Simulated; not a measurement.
# RbScS2: a trial structure relaxed

Where does RbScS2 go from the start given, structure reported for this formula (R-3m, No. 166)?

Method: DFT r2SCAN, scalar-relativistic, plane waves, PAW.

## (1) The structure to begin with

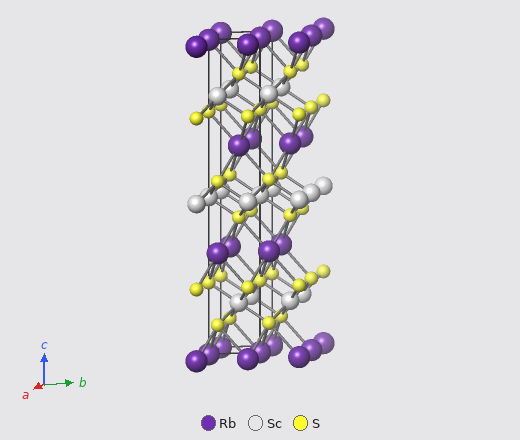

Start, viewed slightly off an axis; rubidium purple, scandium white, sulfur yellow. 2×2×1 cells are drawn. Atoms on the faces are drawn again on the opposite ones. The cell drawn here is the conventional one.

Coordinates:

```cif
data_structure
_symmetry_space_group_name_H-M 'P 1'
_symmetry_Int_Tables_number 1
_cell_length_a 7.8691
_cell_length_b 7.8691
_cell_length_c 7.8691
_cell_angle_alpha 28.169
_cell_angle_beta 28.169
_cell_angle_gamma 28.169
_cell_volume 95.93
loop_
_atom_site_label
_atom_site_type_symbol
_atom_site_fract_x
_atom_site_fract_y
_atom_site_fract_z
_atom_site_occupancy
Rb1 Rb 0.00000 0.00000 0.00000 1
Sc1 Sc 0.50000 0.50000 0.50000 1
S1 S 0.22811 0.22811 0.22811 1
S2 S 0.77189 0.77189 0.77189 1
```

## (2) Quick check of gap, pressure and forces

The input, input.yaml:

```yaml
crystal:
  lattice:
    - [1.9149498498, 1.1055968112, 7.552]
    - [-1.9149498498, 1.1055968112, 7.552]
    - [0.0, -2.2111936225, 7.552]
  atoms:
    - { symbol: Rb, position: [0.0, 0.0, 0.0] }
    - { symbol: Sc, position: [0.5, 0.5, 0.5] }
    - { symbol: S, position: [0.22811, 0.22811, 0.22811] }
    - { symbol: S, position: [0.77189, 0.77189, 0.77189] }
basis:
  ecutwfc: 500
kpoints:
  mp_grid: { grid: [6, 6, 6] }
hamiltonian:
  xc: r2scan
scf:
  occupations: { method: gaussian, width: 0.1 }
  lower_state_search: "off"
output:
  forces: true
  stress: true
  eigenvalues: true
```

On the command line:

```bash
> dft run input.yaml --threads 1 --pin off --max-ram 2560MiB --backend cpu --events-out ev --progress --plain --runs-dir out
```

Standard output, shortened:

```text
Warning: RAYON_NUM_THREADS=1 ignored (pool sized by the plan → 1); use --threads N
[...]
Pseudopotentials: kind: paw
Pseudopotential: Rb, paw, valence charge 9, recommended cutoff 500 eV (meta_gga), Rb.paw
Pseudopotential: Sc, paw, valence charge 11, recommended cutoff 500 eV (meta_gga), Sc.paw
Pseudopotential: S, paw, valence charge 6, recommended cutoff 500 eV (meta_gga), S.paw
Functional definition: r2SCAN
[...]
Crystal: 4 atoms, lattice volume = 95.933 Å³
Basis set: ecut = 500 eV, 2391 PW (Γ), FFT grids on a1−a3, a2−a3, a3, exchange–correlation on 120×120×240 points (64 copies of the dense FFT grid, shifted against one another)
Bands: 20, of which v1, the nominal top of the filled ones, is band 16 counted from 1 (15 counted from 0)
Symmetry: 12 space group operations
Space group: R-3m (ITA 166), of the structure as read, at distance tolerance 4.6e-5 Å
k-points: 32 of 216
[...]
SCF iter   1: F=-7238.165463 eV  HF=-7238.164073 eV  |F-HF|=1.39e-3  |Δ(HF+E_count)|=         —  Δρ=7.68e-3  dr2=7.51e-2  dr2_τ=1.93e-2  ethr=1.77e-3  ⟨swp⟩=6.0  Hψ=3577  notcnv=0
[...]
SCF iter   6: F=-7238.210183 eV  HF=-7238.210183 eV  |F-HF|=2.33e-9  |Δ(HF+E_count)|=   6.06e-8  Δρ=6.20e-6  dr2=6.42e-8  dr2_τ=3.41e-9  ethr=3.13e-10  ⟨swp⟩=4.6  Hψ=3345  notcnv=0
[...]
SCF converged after 6 iterations
Free energy (F): -7238.210183 eV
[...]
E sigma→0 (E₀):  -7238.210183 eV
Fermi energy:    7.274020 eV
[...]
--- Forces (eV/Å), atoms counted from 1 ---
  atom   1  Rb     0.00000000     0.00000000    -0.00000000
  atom   2  Sc    -0.00000000     0.00000000    -0.00000000
  atom   3  S      0.00000000    -0.00000000     0.00097726
  atom   4  S     -0.00000000     0.00000000    -0.00097726
[...]
--- Stress (GPa, compression-positive) ---
        0.844124       0.000000      -0.000000
        0.000000       0.844124       0.000000
       -0.000000       0.000000       0.776504
  P = ⅓ Tr σ = 0.8216 GPa (8.216 kbar)
--- Band table (eV; the first three rows and the last of 32) ---
  k-point 0: bands = ["-44.7791", "-22.4116", "-22.3421", "-22.3421", "-20.9893", "-6.2161", "-5.8502", "-4.2255", "-4.2255", "-3.7887", "2.8448", "4.4459", "4.4459", "5.8814", "6.2243", "6.2243", "9.0922", "9.0922", "9.2256", "10.3706"]
[...]
```

It took 9.7 s on 1 thread of Arm Neoverse V2, shared host; peak memory 0.62 GiB.

Read-out: pressure 0.8 GPa, largest force 0.00 eV/Å, gap on this mesh 2.10 eV. By this gap the next run takes a mesh of 12×12×12 and a smearing of 0.02 eV.

## (3) Full relaxation

input.yaml: that of step 2 with these lines changed.

```diff
@@ -13,3 +13,3 @@
 kpoints:
-  mp_grid: { grid: [6, 6, 6] }
+  mp_grid: { grid: [12, 12, 12] }
 hamiltonian:
@@ -17,4 +17,3 @@
 scf:
-  occupations: { method: gaussian, width: 0.1 }
-  lower_state_search: "off"
+  occupations: { method: gaussian, width: 0.02 }
 output:
@@ -23 +22,6 @@
   eigenvalues: true
+relax:
+  adjacent_minimum: "off"
+  f_tol: 0.01
+  max_steps: 80
+  cell: { stress_tol: 0.05 }
```

On the command line:

```bash
> dft run input.yaml --threads 1 --pin off --max-ram 2560MiB --backend cpu --events-out ev --progress --plain --runs-dir out
```

Standard output:

```text
Warning: RAYON_NUM_THREADS=1 ignored (pool sized by the plan → 1); use --threads N
basis.fft_grid_basis auto: the FFT boxes are laid along the combinations [[1, 0, -1], [0, 1, -1], [0, 0, 1]] of the cell's own vectors, 3.830, 3.830 and 7.869 Å long. The dense box has 30×30×60 points. Along the cell's own vectors, as sized, it would have 60×60×60, 4.00 times as many. Of the 12 symmetry operations that the crystal satisfies within crystal.symmetry.tolerance (time reversal apart; of a slab, those that keep its plane) the dense box along the cell's own vectors carries 12, and the one as laid loses 8 of those. basis.fft_grid_basis: typed keeps the cell's own vectors: state it where this run's energies or levels are differenced outside the engine with another run's, or held beside a run that keeps those vectors.
Engine: dft, aarch64-unknown-linux-gnu
Pseudopotentials: kind: paw
Pseudopotential: Rb, paw, valence charge 9, recommended cutoff 500 eV (meta_gga), Rb.paw
Pseudopotential: Sc, paw, valence charge 11, recommended cutoff 500 eV (meta_gga), Sc.paw
Pseudopotential: S, paw, valence charge 6, recommended cutoff 500 eV (meta_gga), S.paw
Functional definition: r2SCAN
  parameter k0 = 0.174
  parameter k1 = 0.065
  parameter a1 = 4.9479
  exchange = r2scan_x(k0 = k0, k1 = k1, a1 = a1)
  correlation = r2scan_c
Crystal: 4 atoms, lattice volume = 95.933 Å³
Basis set: ecut = 500 eV, 2391 PW (Γ), FFT grids on a1−a3, a2−a3, a3, exchange–correlation on 120×120×240 points (64 copies of the dense FFT grid, shifted against one another)
Bands: 20, of which v1, the nominal top of the filled ones, is band 16 counted from 1 (15 counted from 0)
Symmetry: 12 space group operations
Space group: R-3m (ITA 166), of the structure as read, at distance tolerance 4.6e-5 Å
k-points: 189 of 1728
Non-local potential: Rb, projectors of the file, l = 0: 3, l = 1: 2, l = 2: 2
Non-local potential: Sc, projectors of the file, l = 0: 3, l = 1: 2, l = 2: 3, l = 3: 1
Non-local potential: S, projectors of the file, l = 0: 2, l = 1: 2, l = 2: 2
PAW form: soft (Blöchl's): semilocal exchange-correlation on the pseudo side does not see the compensation charge
PAW frozen core: Rb, regenerated for the run's functional (the file was generated under x = pbe(κ = 0.804, μ = 0.2195149727645171), c = pbe(β = 0.06672455060314922))
PAW frozen core: Sc, regenerated for the run's functional (the file was generated under x = pbe(κ = 0.804, μ = 0.2195149727645171), c = pbe(β = 0.06672455060314922))
PAW frozen core: S, regenerated for the run's functional (the file was generated under x = pbe(κ = 0.804, μ = 0.2195149727645171), c = pbe(β = 0.06672455060314922))
PAW one-centre angular grid: Rb, 302 points (default); XC on 160 Gauss nodes
PAW one-centre angular grid: Sc, 590 points (default); XC on 160 Gauss nodes
PAW one-centre angular grid: S, 302 points (default); XC on 160 Gauss nodes
Initial density: superposition of atomic densities (neutral atoms: chi_scale 0, normalization atom), corrected by the library's trained network
Initial wavefunctions: pseudopotential atomic-orbital guess
Functional: x = r2scan, c = r2scan; τ floored in thin density (d = 2e-4 eV/Å³)
SCF iter   1: F=—  HF=-7238.165559 eV  |F-HF|=—  |Δ(HF+E_count)|=         —  Δρ=7.66e-3  dr2=7.44e-2  dr2_τ=1.92e-2  ethr=1.77e-3  ⟨swp⟩=6.5  Hψ=21280  notcnv=0
preconditioner: auto → Resta (q_TF=auto, 2.272 Å⁻¹)  ε∞=4.2  [insulator: Δε(μ)=2.232 eV  Ē_g=9.953 eV  σ=0.020 eV  W_gap=1.00  n_scr=22 (ndim 8)  ℏωp=17.8 eV  f_vac=0.015  D(μ)=0.00/eV (n_scr^D=0)  ε∞_Penn≈4.2]
SCF iter   2: F=—  HF=-7238.211389 eV  |F-HF|=—  |Δ(HF+E_count)|=   4.58e-2  Δρ=2.76e-3  dr2=4.42e-3  dr2_τ=8.68e-4  ethr=2.32e-4  ⟨swp⟩=3.0  Hψ=9361  notcnv=0
SCF iter   3: F=—  HF=-7238.211622 eV  |F-HF|=—  |Δ(HF+E_count)|=   2.33e-4  Δρ=1.23e-3  dr2=7.47e-4  dr2_τ=6.61e-5  ethr=1.38e-5  ⟨swp⟩=2.5  Hψ=6842  notcnv=0
SCF iter   4: F=—  HF=-7238.211808 eV  |F-HF|=—  |Δ(HF+E_count)|=   1.86e-4  Δρ=1.23e-4  dr2=1.83e-5  dr2_τ=1.10e-6  ethr=2.34e-6  ⟨swp⟩=3.0  Hψ=7307  notcnv=0
SCF iter   5: F=—  HF=-7238.211810 eV  |F-HF|=—  |Δ(HF+E_count)|=   2.19e-6  Δρ=3.25e-5  dr2=1.53e-6  dr2_τ=8.87e-8  ethr=5.71e-8  ⟨swp⟩=3.0  Hψ=6681  notcnv=0
SCF iter   6: F=-7238.211810 eV  HF=-7238.211810 eV  |F-HF|=3.56e-9  |Δ(HF+E_count)|=  7.12e-10  Δρ=6.07e-6  dr2=6.19e-8  dr2_τ=3.11e-9  ethr=3.13e-10  ⟨swp⟩=3.8  Hψ=16844  notcnv=0
the search or the solves at the SCF's close seem to have found levels that the self-consistency loop had missed (the run counts 1). By its estimate they hold under 1e-12 electrons; where the run keeps them, the occupations were computed again with them
SCF 1 converged in 6 iterations: F = -7238.211810 eV  dr2 = 6.19e-8
relax step   1: F+E_penalty+E_count = -7238.21181025 eV  Δ(F+E_penalty+E_count) = +0.000e0 eV  max|allowed force component| = 1.847e-3 eV/Å  Δτ_max = 0.0000 Å  P = +0.812 GPa  Ω = 95.933 Å³  (6 SCF iters, dr2 threshold 1.00e-7 eV, accepted)
Crystal: 4 atoms, lattice volume = 97.611 Å³
Basis set: ecut = 500 eV, 2469 PW (Γ), FFT grids on a1−a3, a2−a3, a3, exchange–correlation on 120×120×240 points (64 copies of the dense FFT grid, shifted against one another)
Initial density: handed on by an earlier stage of this run
Initial wavefunctions: those handed on with the density
iter 1 solved again at ethr=8.53e-7 eV; its pass at ethr=3.10e-3 eV (dr2=2.73e-4 eV) is discarded
SCF iter   1: F=—  HF=-7238.207439 eV  |F-HF|=—  |Δ(HF+E_count)|=         —  Δρ=4.52e-4  dr2=2.29e-4  dr2_τ=3.57e-3  ethr=8.53e-7  ⟨swp⟩=3.1  Hψ=25249  notcnv=0
preconditioner: auto → Resta (q_TF=auto, 2.266 Å⁻¹)  ε∞=4.3  [insulator: Δε(μ)=2.140 eV  Ē_g=9.665 eV  σ=0.020 eV  W_gap=1.00  n_scr=22 (ndim 8)  ℏωp=17.6 eV  f_vac=0.017  D(μ)=0.00/eV (n_scr^D=0)  ε∞_Penn≈4.3]
SCF iter   2: F=—  HF=-7238.214971 eV  |F-HF|=—  |Δ(HF+E_count)|=   7.53e-3  Δρ=2.91e-4  dr2=1.36e-4  dr2_τ=3.19e-6  ethr=7.16e-7  ⟨swp⟩=2.3  Hψ=7624  notcnv=0
SCF iter   3: F=—  HF=-7238.214965 eV  |F-HF|=—  |Δ(HF+E_count)|=   6.25e-6  Δρ=1.35e-4  dr2=2.86e-5  dr2_τ=7.98e-7  ethr=4.26e-7  ⟨swp⟩=2.1  Hψ=4667  notcnv=0
SCF iter   4: F=—  HF=-7238.214966 eV  |F-HF|=—  |Δ(HF+E_count)|=   3.24e-7  Δρ=4.23e-5  dr2=1.94e-6  dr2_τ=2.40e-7  ethr=8.93e-8  ⟨swp⟩=3.0  Hψ=6622  notcnv=0
SCF iter   5: F=—  HF=-7238.214966 eV  |F-HF|=—  |Δ(HF+E_count)|=   3.40e-7  Δρ=1.62e-5  dr2=4.19e-7  dr2_τ=1.82e-8  ethr=1.25e-9  ⟨swp⟩=6.4  Hψ=18544  notcnv=0
SCF iter   6: F=-7238.214966 eV  HF=-7238.214966 eV  |F-HF|=2.00e-8  |Δ(HF+E_count)|=   9.05e-8  Δρ=5.20e-6  dr2=5.11e-8  dr2_τ=1.88e-9  ethr=1.25e-9  ⟨swp⟩=4.8  Hψ=13668  notcnv=0
SCF 2 converged in 6 iterations: F = -7238.214966 eV  dr2 = 5.11e-8
relax step   2: F+E_penalty+E_count = -7238.21496595 eV  Δ(F+E_penalty+E_count) = -3.156e-3 eV  max|allowed force component| = 4.291e-3 eV/Å  Δτ_max = 0.0087 Å  P = -0.113 GPa  Ω = 97.611 Å³  energy of the carried Pulay correction = -3.705e-4 eV  (6 SCF iters, dr2 threshold 4.00e-7 eV, accepted)
Crystal: 4 atoms, lattice volume = 97.391 Å³
Basis set: ecut = 500 eV, 2457 PW (Γ), FFT grids on a1−a3, a2−a3, a3, exchange–correlation on 120×120×240 points (64 copies of the dense FFT grid, shifted against one another)
iter 1 solved again at ethr=2.33e-8 eV; its pass at ethr=3.10e-3 eV (dr2=7.47e-6 eV) is discarded
SCF iter   1: F=—  HF=-7238.214975 eV  |F-HF|=—  |Δ(HF+E_count)|=         —  Δρ=7.99e-5  dr2=5.10e-6  dr2_τ=8.02e-5  ethr=2.33e-8  ⟨swp⟩=3.0  Hψ=25510  notcnv=0
preconditioner: auto → Resta (q_TF=auto, 2.266 Å⁻¹)  ε∞=4.3  [insulator: Δε(μ)=2.130 eV  Ē_g=9.676 eV  σ=0.020 eV  W_gap=1.00  n_scr=22 (ndim 8)  ℏωp=17.6 eV  f_vac=0.016  D(μ)=0.00/eV (n_scr^D=0)  ε∞_Penn≈4.3]
SCF iter   2: F=—  HF=-7238.215104 eV  |F-HF|=—  |Δ(HF+E_count)|=   1.29e-4  Δρ=4.96e-5  dr2=3.07e-6  dr2_τ=7.65e-8  ethr=1.59e-8  ⟨swp⟩=2.0  Hψ=6944  notcnv=0
SCF iter   3: F=—  HF=-7238.215105 eV  |F-HF|=—  |Δ(HF+E_count)|=   1.64e-8  Δρ=2.09e-5  dr2=5.24e-7  dr2_τ=1.89e-8  ethr=9.58e-9  ⟨swp⟩=2.1  Hψ=4599  notcnv=0
SCF iter   4: F=—  HF=-7238.215105 eV  |F-HF|=—  |Δ(HF+E_count)|=   7.59e-8  Δρ=1.16e-5  dr2=1.56e-7  dr2_τ=8.59e-9  ethr=1.64e-9  ⟨swp⟩=2.1  Hψ=5077  notcnv=0
SCF iter   5: F=-7238.215105 eV  HF=-7238.215105 eV  |F-HF|=2.44e-9  |Δ(HF+E_count)|=   2.69e-9  Δρ=2.93e-6  dr2=8.04e-9  dr2_τ=2.93e-10  ethr=1.32e-10  ⟨swp⟩=3.9  Hψ=15650  notcnv=0
SCF 3 converged in 5 iterations: F = -7238.215105 eV  dr2 = 8.04e-9
relax step   3: F+E_penalty+E_count = -7238.21510459 eV  Δ(F+E_penalty+E_count) = -1.386e-4 eV  max|allowed force component| = 5.313e-3 eV/Å  Δτ_max = 0.0020 Å  P = -0.014 GPa  Ω = 97.391 Å³  energy of the carried Pulay correction = -3.226e-4 eV  (5 SCF iters, dr2 threshold 4.22e-8 eV, accepted)
Initial wavefunctions: pseudopotential atomic-orbital guess (no wavefunctions were taken with the density)
iter 1 solved again at ethr=7.23e-9 eV; its pass at ethr=3.10e-3 eV (dr2=2.31e-6 eV) is discarded
SCF iter   1: F=—  HF=-7238.215436 eV  |F-HF|=—  |Δ(HF+E_count)|=         —  Δρ=2.40e-5  dr2=6.56e-8  dr2_τ=5.12e-7  ethr=7.23e-9  ⟨swp⟩=4.4  Hψ=34377  notcnv=0
preconditioner: auto → Resta (q_TF=auto, 2.266 Å⁻¹)  ε∞=4.3  [insulator: Δε(μ)=2.130 eV  Ē_g=9.675 eV  σ=0.020 eV  W_gap=1.00  n_scr=22 (ndim 8)  ℏωp=17.6 eV  f_vac=0.016  D(μ)=0.00/eV (n_scr^D=0)  ε∞_Penn≈4.3]
SCF iter   2: F=—  HF=-7238.215436 eV  |F-HF|=—  |Δ(HF+E_count)|=   2.59e-7  Δρ=1.25e-5  dr2=1.78e-8  dr2_τ=2.62e-8  ethr=2.05e-10  ⟨swp⟩=2.8  Hψ=6683  notcnv=0
SCF iter   3: F=—  HF=-7238.215436 eV  |F-HF|=—  |Δ(HF+E_count)|=   5.76e-8  Δρ=7.14e-7  dr2=3.50e-10  dr2_τ=8.96e-11  ethr=5.55e-11  ⟨swp⟩=2.0  Hψ=6615  notcnv=0
SCF iter   4: F=-7238.215436 eV  HF=-7238.215436 eV  |F-HF|=7.28e-12  |Δ(HF+E_count)|=  2.40e-10  Δρ=1.39e-7  dr2=2.49e-11  dr2_τ=4.13e-12  ethr=1.00e-12  ⟨swp⟩=5.6  Hψ=17166  notcnv=0
SCF 4 converged in 4 iterations: F = -7238.215436 eV  dr2 = 2.49e-11
relax step   4: F+E_penalty+E_count = -7238.21543646 eV  Δ(F+E_penalty+E_count) = -3.319e-4 eV  max|allowed force component| = 5.330e-3 eV/Å  Δτ_max = 0.0000 Å  P = -0.012 GPa  Ω = 97.391 Å³  stress off target by 2.60e-2 GPa  SCF on the basis re-selected at this cell (its energy is not comparable with the rows above)  (4 SCF iters)
basis re-selected at this cell: Δ(F+E_penalty+E_count) = -3.319e-4 eV, ΔP = +0.002 GPa vs the last step (what re-selecting the basis moved, of the pressure what is left beyond the Pulay correction that the steps carried, after the strain that the cell walked since its last selection, with what the two solves' SCF thresholds leave and, on support functions, any second-order correction that the steps lacked; it is no measure of the basis error at this ecutwfc). This SCF's stress stands 2.60e-2 GPa from its target on what of the cell is left free (relax.cell.stress_tol is 5.00e-2 GPa) and its largest allowed force component is 5.33e-3 eV/Å (relax.f_tol is 1.00e-2 eV/Å): within both
SCF converged after 4 iterations
Free energy (F): -7238.215436 eV
Harris-Foulkes:  -7238.215436 eV  (|F-HF|=7.28e-12)
Internal energy: -7238.215436 eV  (E = F + TS)
E sigma→0 (E₀):  -7238.215436 eV
Fermi energy:    7.121021 eV
--- Per-component energies (eV) ---
  E_band       = -267.215824
  E_kinetic    = 670.247750
  E_local      = -1787.579017  (includes V_loc(G=0)·N_el)
  E_nonlocal   = 306.765176
  E_hartree    = 585.295597
  E_xc         = -412.274841
  E_vxc        = -486.465462  (∫ρ·V_xc dr)
  E_paw        = -4816.541794  (= ΣΔE_a)
  E_vpaw       = -167.069219  (= ΣTr[D̂ρ^β])
  E_aug_tail   = 0.000006  (compensation charges beyond the density's cutoff)
  E_vtau       = 26.293765  (kinetic-family band-sum trace: ∫τ·v_τ [+ j·A + Jᵃ·Aᵃ] dr)
  E_ewald      = -1783.523360
  E_core_change = -0.604953  (= ΣΔE_core)
  E_smearing   = -0.000000  (= −TS)
  E_closure    = -0.000000  (closes the sum)
  Σ components = -7238.215436   (vs F -7238.215436, Δ=0.00e0)
--- Forces (eV/Å), atoms counted from 1 ---
  atom   1  Rb     0.00000000    -0.00000000     0.00000000
  atom   2  Sc     0.00000000     0.00000000     0.00000000
  atom   3  S      0.00000000     0.00000000    -0.00532960
  atom   4  S      0.00000000    -0.00000000     0.00532960
  max |Σ_I F_I| component: 1.74e-29 eV/Å
--- Stress (GPa, compression-positive) ---
       -0.004689       0.000000       0.000000
        0.000000      -0.004689       0.000000
        0.000000       0.000000      -0.026038
  P = ⅓ Tr σ = -0.0118 GPa (-0.118 kbar)
--- Band table (eV; the first three rows and the last of 189) ---
  k-point 0: bands = ["-44.9840", "-22.6123", "-22.5433", "-22.5433", "-21.1716", "-6.3290", "-5.9597", "-4.4228", "-4.4228", "-3.9861", "2.7342", "4.2997", "4.2997", "5.7240", "6.0562", "6.0562", "8.9170", "8.9170", "9.0598", "10.1369"]
  k-point 1: bands = ["-44.9836", "-22.6112", "-22.5484", "-22.5444", "-21.1656", "-6.2920", "-5.9261", "-4.4748", "-4.4361", "-4.0108", "2.8194", "4.1806", "4.3162", "5.6943", "5.7540", "5.9439", "8.9262", "9.0436", "9.1700", "10.3034"]
  k-point 2: bands = ["-44.9827", "-22.6083", "-22.5624", "-22.5474", "-21.1493", "-6.1854", "-5.8419", "-4.6045", "-4.4719", "-4.0771", "3.0377", "3.9080", "4.3607", "4.9557", "5.6800", "5.7276", "8.8593", "9.3257", "9.4572", "10.3679"]
  k-point 188: bands = ["-44.9839", "-22.6124", "-22.5433", "-22.5433", "-21.1714", "-6.6100", "-5.4109", "-4.4229", "-4.4229", "-4.3189", "3.2427", "4.3323", "4.3323", "4.8989", "5.9745", "5.9745", "8.9341", "8.9341", "9.4376", "10.2759"]
--- Relaxed structure (3 steps of the walk, 3 accepted, 1 SCFs on fresh bases) ---
  F+E_penalty+E_count = -7238.21543646 eV   max|allowed force component| = 5.330e-3 eV/Å   (the final SCF, on the basis selected at the relaxed cell)
  cell:  # Å, volume = 97.3915 Å³
    - [1.9250578683556814, 1.1114326784840174, 7.586522472870869]
    - [-1.9250578683556814, 1.1114326784840174, 7.586522472870869]
    - [3.364250405834544e-33, -2.222865357018263, 7.586522472863511]
  atoms:
    - { symbol: Rb, position: [2.0802645019433406e-31, 2.0818307229351525e-31, -4.162180232383603e-31] }
    - { symbol: Sc, position: [0.49999999999999994, 0.49999999999999994, 0.5] }
    - { symbol: S, position: [0.2278126868698679, 0.2278126868698679, 0.22781268686986797] }
    - { symbol: S, position: [0.7721873131301319, 0.7721873131301319, 0.7721873131301321] }
```

It took 2.9 min on 1 thread of Arm Neoverse V2, shared host; peak memory 0.9 GiB.

Relaxation path:

| step | energy from step 1 (eV/cell) | largest force component (eV/Å) | pressure (GPa) | volume (Å³) |
| --- | --- | --- | --- | --- |
| 1 | 0.0000 | 0.0018 | 0.81 | 95.93 |
| 2 | -0.0032 | 0.0043 | -0.11 | 97.61 |
| 3 | -0.0033 | 0.0053 | -0.01 | 97.39 |
| 4 | -0.0036 | 0.0053 | -0.01 | 97.39 |

Step 1 is the start. Step 4 repeats the geometry before it on a plane-wave basis chosen anew for that cell, so its energy need not be comparable with the rows above.

Lengths and angles in the start's conventional setting:

|  | before | after | change |
| --- | --- | --- | --- |
| a (Å) | 3.830 | 3.850 | +0.5 % |
| b (Å) | 3.830 | 3.850 | +0.5 % |
| c (Å) | 22.656 | 22.760 | +0.5 % |
| volume (Å³/atom) | 23.98 | 24.35 | +1.5 % |
| shortest distance (Å) | 2.613 | 2.623 | +0.4 % |
| space group (0.01 Å) | R-3m | R-3m | same |

Forces and stress were held to the start's 12 operations: a distortion of lower symmetry was not tested.

## (4) A further run, with the input changed

The input, input.yaml:

```yaml
crystal:
  lattice:
    - [1.9250578684, 1.1114326785, 7.5865224729]
    - [-1.9250578684, 1.1114326785, 7.5865224729]
    - [0.0, -2.222865357, 7.5865224729]
  atoms:
    - { symbol: Rb, position: [0.0, 0.0, 0.0] }
    - { symbol: Sc, position: [0.5, 0.5, 0.5] }
    - { symbol: S, position: [0.2278126869, 0.2278126869, 0.2278126869] }
    - { symbol: S, position: [0.7721873131, 0.7721873131, 0.7721873131] }
basis:
  ecutwfc: 500
kpoints:
  mp_grid: { grid: [12, 12, 12] }
hamiltonian:
  xc: r2scan
scf:
  occupations: { method: gaussian, width: 0.02 }
  mixing_beta: 400
  max_iter: 80
output:
  forces: true
  eigenvalues: true
  stress: true
```

On the command line:

```bash
> dft run input.yaml --threads 1 --pin off --max-ram 2560MiB --backend cpu --events-out ev --progress --plain --runs-dir out
```

Standard output:

```text
Error: YAML parse error: error: line 19 column 3: unknown field `mixing_beta`, expected one of max_iter, algorithm, n_extra_bands, self_checks, convergence, lower_state_search, omitted_lower_state_checks, lower_solution_reach, mixing, occupations, eigensolver, initial_density, exx
  --> <input>:19:3
   |
17 | scf:
18 |   occupations: { method: gaussian, width: 0.02 }
19 |   mixing_beta: 400
   |   ^ unknown field `mixing_beta`, expected one of max_iter, algorithm, n_extra_bands, self_checks, convergence, lower_state_search, omitted_lower_state_checks, lower_solution_reach, mixing, occupations, eigensolver, initial_density, exx
20 |   max_iter: 80
21 | output:
   |
```

Run time: 0.02 s. Hardware: 1 thread of Arm Neoverse V2, shared host; peak memory 0.022 GiB.

## (5) Why it ended so

The program refused the input before any cycle. Its message: «line 19 column 3: unknown field `mixing_beta`, expected one of max_iter, algorithm, n_extra_bands, self_checks, convergence, ...»

In the input, scf.mixing_beta is 400. The input holds a keyword that this program doesn't have at that place; such names come from other codes or other sections.

The cure: delete scf.mixing_beta.

## (6) Results

```
           quantity                                                                        value
cell (conventional)  a = 3.850 Å, b = 3.850 Å, c = 22.760 Å, α = 90.00°, β = 90.00°, γ = 120.00°
        space group                                                               R-3m (No. 166)
             volume                                                                24.35 Å³/atom
    gap on the mesh                                                                      2.13 eV
```

What this shows: The space group stayed R-3m, and from the first guess the volume went from 23.98 to 24.35 Å³/atom.

These are semilocal Kohn-Sham gaps, which aren't the measured quantity. Such gaps usually fall short of the measured ones.
